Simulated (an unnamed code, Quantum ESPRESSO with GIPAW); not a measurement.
# Shieldings and field gradients in NaOH

Wanted: NMR shieldings and quadrupolar couplings for each site of NaOH.

Main program and level: Quantum ESPRESSO with GIPAW 8.0dev (patched build); DFT, PBE, plane-wave PAW (pslibrary 1.0.0 recipes), scalar-relativistic, GIPAW; a patched development version of the program.

### 1. Set-up

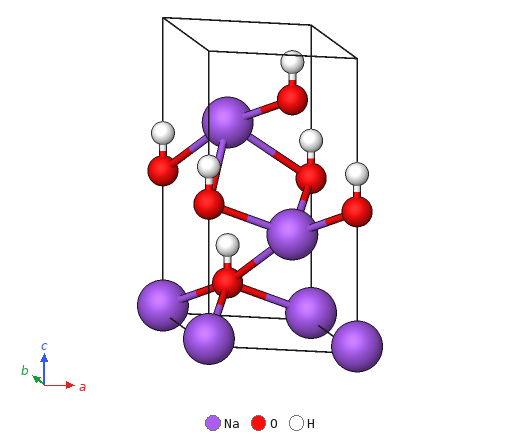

The cell as given, slightly off an axis (sodium purple, oxygen red, hydrogen white). This picture shows the conventional cell, with its axes. Bonds to atoms that aren't drawn are left out. Some periodic images of atoms are drawn too.

The cell is a computed entry of the Materials Project; it need not be the form that is stable at ambient conditions.

This structure had its atoms relaxed beforehand (DFT, PBE, plane-wave PAW (pslibrary 1.0.0 recipes), Quantum ESPRESSO with GIPAW), starting from the database entry, since shieldings follow bond lengths closely.

### 2. Ground state

GIPAW is a response on top of the ground state, so the wavefunctions come first. Their errors pass straight into the induced current, hence the tight threshold. No empty states are asked for: the response is solved without them. The mesh has a spacing of 0.42 Å⁻¹ at most. The PAW files were made with ld1.x from the pslibrary 1.0.0 recipes, with GIPAW reconstruction switched on.

The input, scf.in:

```
&control
  calculation = 'scf'
  prefix = 'x'
  outdir = './tmp/'
  pseudo_dir = './'
/
&system
  ibrav = 0
  nat = 3
  ntyp = 3
  ecutwfc = 75
  ecutrho = 450
  nbnd = 8
/
&electrons
  conv_thr = 1.0d-10
  mixing_beta = 0.7
  electron_maxstep = 100
/
ATOMIC_SPECIES
  Na 22.990 Na.pbe-spn-kjpaw_psl.1.0.0-gipaw.UPF
  O 15.999 O.pbe-n-kjpaw_psl.1.0.0-gipaw.UPF
  H 1.008 H.pbe-kjpaw_psl.1.0.0-gipaw.UPF
CELL_PARAMETERS angstrom
  1.90565338 1.10022949 2.54051233
  -1.90565338 1.10022949 2.54051233
  0.00000000 -2.20045899 2.54051233
ATOMIC_POSITIONS crystal
  Na 0.02407646 0.02407646 0.02407646
  O 0.48081155 0.48081155 0.48081155
  H 0.60831699 0.60831699 0.60831699
K_POINTS automatic
  5 5 5 0 0 0
```

Launch:

```console
$ mpirun -np 2 pw.x -nk 2 -in scf.in > scf.out
```

Log:

```text
using ibrav=0 with symmetry is DISCOURAGED, use correct ibrav instead

     bravais-lattice index     =            0
     lattice parameter (alat)  =       6.3513  a.u.
     unit-cell volume          =     215.6733 (a.u.)^3
     number of atoms/cell      =            3
     number of atomic types    =            3
     number of electrons       =        16.00
     number of Kohn-Sham states=            8
     kinetic-energy cutoff     =      75.0000  Ry
     charge density cutoff     =     450.0000  Ry
     scf convergence threshold =      1.0E-10
     mixing beta               =       0.7000
     number of iterations used =            8  plain     mixing
     Exchange-correlation= SLA-PW-PBX-PBC
                           (   1   4   3   4   0   0   0)
[...]
Na                9.00    22.99000     Na( 1.00)
     O                 6.00    15.99900     O ( 1.00)
     H                 1.00     1.00800     H ( 1.00)

      6 Sym. Ops. (no inversion) found
[...]
number of k points=    19
[...]
Dense  grid:    34875 G-vectors     FFT dimensions: (  45,  45,  45)

     Smooth grid:    18927 G-vectors     FFT dimensions: (  36,  36,  36)

     Initial potential from superposition of free atoms

     starting charge      15.9937, renormalised to      16.0000
     Starting wfcs are   10 randomized atomic wfcs

     Self-consistent Calculation

     iteration #  1     ecut=    75.00 Ry     beta= 0.70
     Davidson diagonalization with overlap
     ethr =  1.00E-02,  avg # of iterations =  2.0

     total energy              =    -151.89277232 Ry
     estimated scf accuracy    <       0.57162485 Ry

     iteration #  2     ecut=    75.00 Ry     beta= 0.70
     Davidson diagonalization with overlap
     ethr =  3.57E-03,  avg # of iterations =  6.1

     total energy              =    -152.11627161 Ry
     estimated scf accuracy    <       0.64488312 Ry

     iteration #  3     ecut=    75.00 Ry     beta= 0.70
     Davidson diagonalization with overlap
     ethr =  3.57E-03,  avg # of iterations =  2.0

     total energy              =    -152.05170421 Ry
     estimated scf accuracy    <       0.16074258 Ry

[...]
total energy              =    -152.21882711 Ry
[...]
iteration # 29     ecut=    75.00 Ry     beta= 0.70
     Davidson diagonalization with overlap
     ethr =  2.08E-12,  avg # of iterations =  4.8

     total energy              =    -152.21882710 Ry
     estimated scf accuracy    <          4.1E-09 Ry

     iteration # 30     ecut=    75.00 Ry     beta= 0.70
     Davidson diagonalization with overlap
     ethr =  2.08E-12,  avg # of iterations =  5.9

     End of self-consistent calculation
     [one-electron energies left out]

!    total energy              =    -152.21882710 Ry
     total all-electron energy =      -476.684142 Ry
     estimated scf accuracy    <          2.9E-11 Ry

     The total energy is the sum of the following terms:
     one-electron contribution =     -83.66396611 Ry
     hartree contribution      =      49.12573836 Ry
     xc contribution           =     -23.01679834 Ry
     ewald contribution        =     -69.91797777 Ry
     one-center paw contrib.   =     -24.74582325 Ry

     convergence has been achieved in  30 iterations
[...]
JOB DONE.
```

It converged in 30 cycles to an estimated accuracy of 3e-11 Ry, on 19 irreducible k-points.

### 3. Magnetic response

The job finds the current that a weak uniform field induces (applied as a long wave, q_gipaw) and the field that this current makes at each nucleus. On atoms with p or d valence electrons much of the paramagnetic part arises close to the nucleus, where the PAW partial waves rebuild the true states. pawproj makes the reconstruction use the PAW data sets' own projectors.

The input, nmr.in:

```
&inputgipaw
  job = 'nmr'
  prefix = 'x'
  tmp_dir = './tmp/'
  restart_mode = 'from_scratch'
  verbosity = 'low'
  q_gipaw = 0.01
  spline_ps = .true.
  conv_threshold = 1.0d-14
  use_nmr_macroscopic_shape = .true.
  pawproj(1) = .true.
  pawproj(2) = .true.
  pawproj(3) = .true.
/
```

Launch:

```console
$ mpirun -np 2 gipaw.x -in nmr.in > nmr.out
```

Log:

```text
[banner, memory and clock lines left out]
[a note of our patched build left out]

     Parallelizing q-star over 1 images

     IMPORTANT: XC functional enforced from input :
     Exchange-correlation= PBE
                           (   1   4   3   4   0   0   0)
     Any further DFT definition will be discarded
     Please, verify this is what you really want
[...]
projs nearly linearly dependent: l=0  n1,n2= 1, 2  s=  0.99968852
[...]
WARNING: some symmetry operations do not permute x, y and z, so the susceptibility and the shape term are
     wrong: all shieldings move alike (in wurtzite BN nosym gave 13 and 6 ppm more at 3 and 6 points an axis).
     Run pw.x with nosym, and raise the mesh until the susceptibility stays

     alpha_pv=     98.4872 eV

     spline_ps is .false., expect some extrapolation errors

     q-space interpolation up to    90.00 Rydberg

     GIPAW job: nmr
     NMR macroscopic correction: yes
             0.6667          0.0000          0.0000
             0.0000          0.6667          0.0000
             0.0000          0.0000          0.6667
[...]
Computing the magnetic susceptibility     isolve=0    ethr=  0.1000E-13
     Starting from scratch
     k-point #    1 of    19      pool #  1
[...]
cdiaghg: 6 of 28 basis vectors are nearly dependent and left out; further cases are not reported
     cdiaghg: 6 of 28 basis vectors are nearly dependent and left out; further cases are not reported
[...]
End of magnetic susceptibility calculation

     f-sum rule (1st term):
           -12.8201         -0.0000          0.0000
            -0.0000        -12.8201         -0.0000
             0.0000         -0.0000        -12.8573

     f-sum rule (2nd term):
            -0.5717          0.0000         -0.0000
             0.0000         -0.5717         -0.0000
            -0.0000         -0.0000         -0.5348

     f-sum rule (should be   -13.3858):
           -13.3918         -0.0000          0.0000
            -0.0000        -13.3918         -0.0000
             0.0000         -0.0000        -13.3921

[... susceptibilities left out ...]
     Contributions to the NMR chemical shifts: -------------------------------

     Macroscopic shape contribution in ppm:                    7.60
             7.8699         -0.0000         -0.0000
             0.0000          7.8699          0.0000
            -0.0000          0.0000          7.0498

     Core contribution in ppm:

     Atom  1  Na  pos: (  0.000000 -0.000000  0.054597)  core sigma:         377.27
     Atom  2  O   pos: (  0.000000 -0.000000  1.090312)  core sigma:         271.07
     Atom  3  H   pos: ( -0.000000 -0.000000  1.379450)  core sigma:           0.00

     Bare contribution in ppm:

     Atom  1  Na  pos: (  0.000000 -0.000000  0.054597)  bare sigma:         124.13
[...]
Atom  2  O   pos: (  0.000000 -0.000000  1.090312)  bare sigma:          73.31
[...]
Atom  3  H   pos: ( -0.000000 -0.000000  1.379450)  bare sigma:          24.55
[...]
Diamagnetic contribution in ppm:

     Atom  1  Na  pos: (  0.000000 -0.000000  0.054597)  dia sigma:         108.36
[...]
Atom  2  O   pos: (  0.000000 -0.000000  1.090312)  dia sigma:          17.28
[...]
Atom  3  H   pos: ( -0.000000 -0.000000  1.379450)  dia sigma:           1.11
[...]
Paramagnetic contribution in ppm:

     Atom  1  Na  pos: (  0.000000 -0.000000  0.054597)  para sigma:         586.70
[...]
Atom  2  O   pos: (  0.000000 -0.000000  1.090312)  para sigma:         114.33
[...]
Atom  3  H   pos: ( -0.000000 -0.000000  1.379450)  para sigma:           0.00
[...]
Paramagnetic US occ-occ contribution in ppm:

     Atom  1  Na  pos: (  0.000000 -0.000000  0.054597)  para_oo sigma:          -2.24
[...]
Atom  2  O   pos: (  0.000000 -0.000000  1.090312)  para_oo sigma:          -0.62
[...]
Atom  3  H   pos: ( -0.000000 -0.000000  1.379450)  para_oo sigma:           0.00
[...]
Paramagnetic US L_R Q_R contribution in ppm:

     Atom  1  Na  pos: (  0.000000 -0.000000  0.054597)  para_lq sigma:        -668.77
[...]
Atom  2  O   pos: (  0.000000 -0.000000  1.090312)  para_lq sigma:        -216.50
[...]
Atom  3  H   pos: ( -0.000000 -0.000000  1.379450)  para_lq sigma:           0.00
[...]
Total NMR chemical shifts in ppm: ---------------------------------------
     (adopting the Simpson convention for anisotropy and asymmetry)-----------

     Atom  1  Na  pos: (  0.000000 -0.000000  0.054597)  Total sigma:         533.04
           539.2166         -0.0000         -0.0000
            -0.0000        539.2166          0.0000
             0.0000          0.0000        520.6897

     Na      1    anisotropy:    -18.53    eta:    0.0000
[...]
Atom  2  O   pos: (  0.000000 -0.000000  1.090312)  Total sigma:         266.47
           253.8609          0.0000         -0.0000
             0.0000        253.8609         -0.0000
             0.0000         -0.0000        291.7012

     O       2    anisotropy:     37.84    eta:    0.0000
[...]
Atom  3  H   pos: ( -0.000000 -0.000000  1.379450)  Total sigma:          33.26
            28.8542         -0.0000         -0.0000
            -0.0000         28.8542          0.0000
            -0.0000         -0.0000         42.0704

     H       3    anisotropy:     13.22    eta:    0.0000
[...]
```

The f-sum rule is met to 0.0063 of 13.4 (0.05 %). Converged shieldings require that this miss be small, but a small miss does not prove them. gipaw.x warns that with these symmetry operations the susceptibility and the shape term are unreliable; the other terms are not touched.

From the symmetric part of each tensor, with principal values σ11 ≤ σ22 ≤ σ33: σ_iso is their mean, the span is σ33 − σ11 and the skew 3(σ_iso − σ22)/span. (gipaw.x prints an anisotropy in another convention.)

```csv
site,atom no.,atoms in cell,σ_iso (ppm),span (ppm),skew
Na,1,1,525.4,17.7,-1.00
O,2,1,258.9,38.7,1.00
H,3,1,25.66,14.04,1.00
```

The printed totals hold a macroscopic shape term of 7.6 ppm, which is taken off the shieldings here and below (some reference lines add a sphere's term back, as they say). It is the term of a spherical sample, from the valence susceptibility, a rough estimate, since the susceptibility converges slowly and lacks part of the PAW terms, above all in hexagonal and trigonal cells. Differences within the crystal don't depend on it, but shieldings of different compounds can't be compared to better than a few ppm without it.

An axis of order three or more runs through Na, O and H, so two principal values coincide and the skew is ±1. In this run the largest span is that of O (site symmetry 3m), with principal values 246.0, 246.0 and 284.7 ppm. On O the most shielded direction lies along its short bond to H: a field along the bond can't mix the bonding orbital with those across it, so the paramagnetic term is smallest there. On H the most shielded direction lies along its short bond to O.

### 4. Field gradients

23Na, 2H and 17O have a quadrupole moment, which couples to the field gradient and broadens the lines. The gradient is a property of the ground-state density and needs no response; it is taken from a second code that counts the whole PAW charge. C_Q = eQV_zz/h, with Q = 0.104 barn for 23Na, 0.00285783 barn for 2H, -0.02558 barn for 17O.

This step: DFT, PBE, plane-wave PAW, default files (PAW set soft_2), scalar-relativistic, field gradients (unnamed code), on the same atoms.

The input, input.yaml:

```yaml
crystal:
  lattice:
    - [1.9056533842, 1.1002294943, 2.5405123348]
    - [-1.9056533842, 1.1002294943, 2.5405123348]
    - [0.0, -2.2004589887, 2.5405123348]
  atoms:
    - { symbol: Na, position: [0.0240764572, 0.0240764572, 0.0240764572] }
    - { symbol: O, position: [0.4808115498, 0.4808115498, 0.4808115498] }
    - { symbol: H, position: [0.608316993, 0.608316993, 0.608316993] }
kpoints:
  mp_grid: { grid: [6, 6, 6] }
scf:
  occupations: { method: fixed }
hamiltonian:
  xc: pbe
output:
  forces: false
  stress: false
  efg:
    quadrupole_moments_barn: { Na: 0.104, O: -0.02558, H: 0.00285783 }
```

Launch:

```console
$ dft run input.yaml --threads 2 --pin off --max-ram 4096MiB --backend cpu --events-out ev --progress --plain --runs-dir out
```

Log:

```text
[... set-up, SCF cycles and energies left out ...]
--- PAW observables at the nuclei: V_zz in 10²¹ V/m², potentials from the cell's mean, atoms counted from 1 ---
  atom   1  Na V_zz =    +0.733447   η = 0.0000   by run symmetry: allowed   C_q = +1.8444 MHz
  atom   2  O  V_zz =   +13.997688   η = 0.0000   by run symmetry: allowed   C_q = -8.6579 MHz
  atom   3  H  V_zz =    +4.391894   η = 0.0000   by run symmetry: allowed   C_q = +0.3035 MHz
[the lines on potentials at the nuclei are left out]
```

The job ended after 1.4 s (2 threads; peak memory 0.27 GiB).

gipaw.x (job efg) gives them too; on PAW files it lacks the augmentation charge of neighbouring atoms. V_zz in 10²¹ V/m²:

```csv
site,unnamed code,gipaw.x,"η_Q, first","η_Q, second"
Na,0.733,0.829,0.00,0.00
O,13.998,13.692,0.00,0.00
H,4.392,4.963,0.00,0.00
```

Among gradients over 0.05 the ratio is farthest from one on H, by 13 %; the first column is used below.

Among nuclei of half-integer spin the second-order effect is largest for 17O on O (spin 5/2, C_Q -8.66 MHz): at 9.4 T it moves the centre of gravity of the MAS line by -153 ppm from δ_iso, and by a quarter of that at twice the field, by δ_Q = −(3/40)(C_Q/ν0)²(1 + η²/3)[I(I+1) − 3/4]/[I²(2I−1)²] × 10⁶ ppm with ν0 = 54.3 MHz.

### 5. From shieldings to shifts

Covalently bonded atoms count as neighbours within 1.18 times the sum of their radii. Otherwise a cation's neighbours lie within 1.2 times its shortest bond (1.3 for large cations, each anion's radius taken off where they differ), and an anion's are the cations that count it.

```csv
site,atom no.,atoms in cell,surroundings,bonds (Å),σ_iso (ppm),C_Q (MHz),η_Q
Na,1,1,NaO6,2.39 to 2.72,525.4,1.84,0.00
O,2,1,hydroxyl; 7 neighbours,0.97 to 2.72,258.9,-8.66,0.00
H,3,1,bound to O,0.972,25.66,0.303,0.00
```

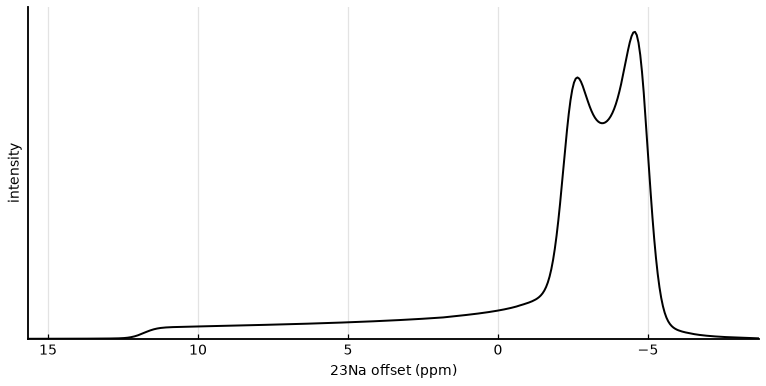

Simulated spectrum: 23Na static powder, 18.8 T (211.9 MHz), central transition to second order, lines broadened by 0.8 ppm; the axis counts ppm from the isotropic position of Na, as −Δσ; rigid lattice, with dipolar and J couplings and satellite transitions left out. Most prominent maxima (ppm: height): -2.7: 0.85, -4.6: 1.00.

### 6. What the settings change

Each row names what was changed: the structure as given shows what the relaxation did; another functional shows how far the paramagnetic term hangs on the exchange-correlation form; another mesh tests the sampling of the zone.

Changes of σ_iso (ppm) against the run above (PBE, cutoffs 75 and 450 Ry, mesh 5×5×5). A run is marked as doubtful where the f-sum miss passes 0.015 electrons, or that much for each three atoms in larger cells (with Tl, Pb, Hg, Bi or Sn a third of that, or a mesh spacing over 0.26 Å⁻¹), or where the susceptibility is unphysically large.

```csv
run,f-sum miss,Na,O,H
structure as given,0.0063,+2.5,-0.8,+0.13
revPBE,0.0058,+5.1,+6.4,+0.44
Wu-Cohen,0.0067,-1.8,-3.3,-0.44
mesh 4×4×4 (marked),0.025,-1.8,-13.9,-0.05
```

The largest move is -13.9 ppm, on O, from mesh 4×4×4.

### 7. Summary of results

| Item | Value |
| --- | --- |
| 23Na shielding without shape term | 525.4 ppm |
| 23Na size of C_Q | 1.84 MHz |
| 1H shielding without shape term | 25.66 ppm |
| 2H size of C_Q | 0.303 MHz |
| 17O shielding without shape term | 258.9 ppm |
| 17O size of C_Q | 8.66 MHz |

**Reading.** 23Na has one site (NaO6), with isotropic shielding 525.4 ppm (shape term left out) and C_Q 1.84 MHz. A shift needs a reference, δ = σ_ref − σ, fixed on measured compounds; for 23Na of this kind at this level too few were at hand, or they scattered too widely about a line, so none is given. A finer mesh and a higher cutoff were not carried through on these files. The largest change with the functional is 6.4 ppm in absolute shielding; part of that drops out once each functional has its own reference line. Hydrogen's values are less sure: spans of ¹H carry errors of some ppm on PAW files, the bulk susceptibility matters on its narrow scale, and it is treated as a fixed classical nucleus at 0 K. In PBE checks against another PAW code, field gradients made this way came out 2 to 6 % larger on O (three silicas and corundum) and 10 % smaller on Al (corundum alone). This build of gipaw.x prints that it is not audited and that its numbers are no references by themselves. It also reports spline_ps as false although the input sets it; why was not traced. 1 further run of this session failed or came with warnings and is not shown (1 ended with a warning from the program).

[Banner, clock, file and message-heading lines were taken out of the pw.x and gipaw.x logs.]

[Logs are printed without paths, hosts, clocks, repeated set-up lines and the standing remarks that a program may print on its own settings, such as how far it seeks lower states.]

[Hosts, paths, dates, database ids (printed as entryN), source tags and the programs' standing remarks are cut or masked in the printed files.]

[Where no reference line passes its bar on scatter, no shift is given, so a measured shift of this compound may stand uncompared.]
